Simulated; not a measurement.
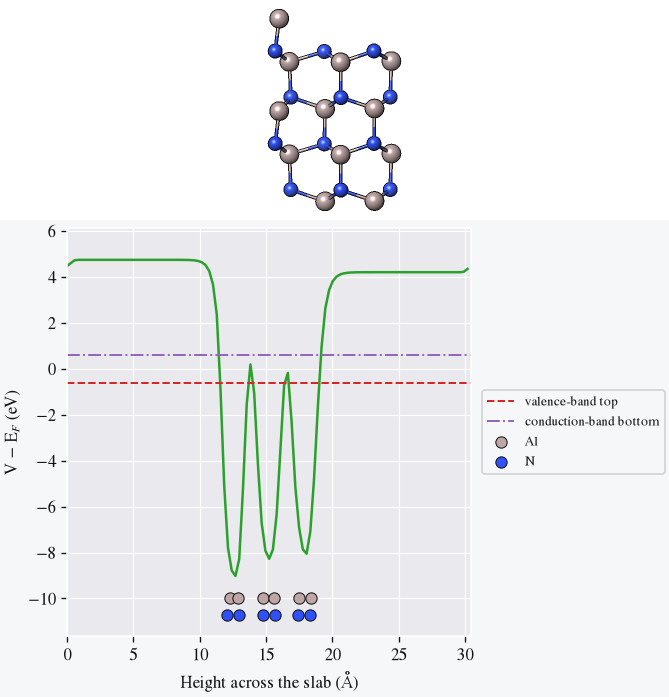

Plane-averaged electrostatic potential energy of an electron across the slab; circles at the bottom mark the heights of the atoms. The structure is drawn too.

Calculation on AlN (slab), 12 atoms in the cell; a = 3.13 Å, b = 5.02 Å, c = 30.48 Å, α = 90.00°, β = 90.00°, γ = 90.00°.

Method: DFT PBE, scalar-relativistic, plane waves, PAW, no spin polarisation, 11×7×1 k mesh, 420 eV cutoff.

### What are the ionisation potential and the electron affinity of the slab?

From the vacuum level at the right face the ionisation potential is 4.82 eV and the electron affinity 3.59 eV; at the left face they are 5.36 and 4.13 eV. The slab's gap, their difference before rounding, is 1.23 eV.

### How thick are slab and vacuum?

The outermost atoms are 6.3 Å apart, which leaves 24.2 Å of vacuum in a cell 30.5 Å high.

### Do the two faces differ, and what does that say about the slab's dipole?

The vacuum level is 0.54 eV higher at the left than at the right, so the slab carries a dipole along its normal; the ramp in the vacuum, at or near the edge of the plot, is the dipole correction that keeps each side flat.

The atoms aren't at rest in this cell (largest force 3.1 eV/Å), so the relaxed material can differ.

Timing: the PBE single point behind this (12 atoms in its input) took 16 s of wall time on 4 threads of Intel Xeon Platinum 8259CL (Skylake/Cascade Lake), with a peak memory of 1 GiB. The command was `dft run input.yaml --threads 4 --pin off --max-ram 10240MiB --backend cpu --events-out ev --progress --plain --runs-dir out`. The host was shared, so the time is rough. The program was a development build.
